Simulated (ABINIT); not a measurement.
Run report: MgH2, single-point calculation

MgH2 (Fm-3m, 3 atoms in the cell), computed with Kohn-Sham DFT of a periodic cell, PBE, JTH PAW PBE v2.0, no spin polarisation (ABINIT 10.8.3).

The structure derives from a Materials Project entry.

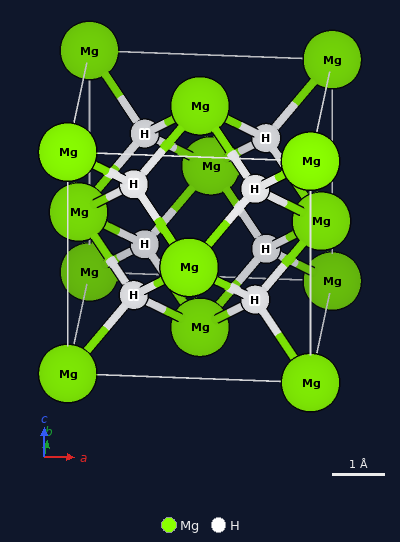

Figure 1. The input geometry (ball-and-stick view of the cell 4 times as large as that of the calculation, set on its symmetry axes, seen at an oblique angle).

Input
```python
import json, os
import numpy as np
from ase.units import GPa
from ase.calculators.abinit import Abinit, AbinitProfile
from ase import Atoms

atoms = Atoms(['Mg', 'H', 'H'],
              cell=[[0.0, 2.3810671667, 2.3810671667], [2.3810671667, 0.0, 2.3810671667], [2.3810671667, 2.3810671667, 0.0]],
              scaled_positions=[[0.0, 0.0, 0.0], [0.25, 0.25, 0.25], [0.75, 0.75, 0.75]],
              pbc=True)

profile = AbinitProfile(command='abinit', pp_paths=[os.path.abspath('pseudos')])
params = dict(
    pps='pawxml', xc='PBE',
    ecut=680.2847,
    pawecutdg=1278.9352,
    kptopt=1,
    ngkpt=[10, 10, 10],
    nshiftk=1,
    shiftk=[0.0, 0.0, 0.0],
    ixc=11,
    nband=10,
    occopt=3,
    tsmear=0.05,
    nstep=100,
    tolvrs=1e-09,
    prtwf=0,
    prtden=0,
)

atoms.calc = Abinit(profile=profile, directory='run', **params)
energy = atoms.get_potential_energy()
forces = atoms.get_forces()
stress = atoms.get_stress()
print(f'energy {energy:.6f} eV')
print('forces (eV/A)')
print(np.round(forces, 5))
print('stress (GPa, Voigt, tension positive)', np.round(stress / GPa, 4))
json.dump(dict(energy=energy, forces=forces.tolist(), stress=stress.tolist(), cell=atoms.cell.tolist(), frac=atoms.get_scaled_positions(wrap=False).tolist()), open('results.json', 'w'))
```

File abinit.in
```
ecut 680.2847 eV
ixc 11
kptopt 1
natom 3
nband 10
ngkpt
10 10 10
nshiftk 1
nsppol 1
nstep 100
occopt 3
pawecutdg 1278.9352 eV
prtden 0
prtwf 0
shiftk
0.0 0.0 0.0
tolvrs 1e-09
tsmear 0.05 eV
#Definition of the unit cell
acell
1.00000000000000 1.00000000000000 1.00000000000000 Angstrom
rprim
0.00000000000000 2.38106716670000 2.38106716670000
2.38106716670000 0.00000000000000 2.38106716670000
2.38106716670000 2.38106716670000 0.00000000000000
chkprim 0 # Allow non-primitive cells
#Definition of the atom types
ntypat 2
znucl 1 12
#Enumerate different atomic species
typat
 2 1 1
pseudos "./pseudos/H.GGA_PBE-JTH.xml,
./pseudos/Mg.GGA_PBE-JTH.xml"
#Definition of the atoms
xcart
0.00000000000000 0.00000000000000 0.00000000000000
2.24978241614275 2.24978241614275 2.24978241614275
6.74934724842825 6.74934724842825 6.74934724842825
chkexit 1 # abinit.exit file in the running directory terminates after the current SCF
```

Run on 1 thread of Arm Neoverse V2, 24 GiB of memory available, shared host.

Command:
```bash
python run.py
```

What the program printed
```
energy -1761.922042 eV
forces (eV/A)
[[-0.  0. -0.]
 [ 0. -0.  0.]
 [-0.  0. -0.]]
stress (GPa, Voigt, tension positive) [0.0346 0.0346 0.0346 0.     0.     0.    ]
```

Key numbers

- outcome: converged
- space group (tolerance 0.01 Å): Fm-3m (225)
- electrons treated: 12
- free energy: −1761.9220 eV
- Fermi energy: 4.484 eV
- gap on the k-point mesh: none (metallic)
- pressure: −0.03 GPa
- largest force (length of the vector): under 0.001 eV/Å
- wall time: 14 s
- peak memory: 0.1 GiB
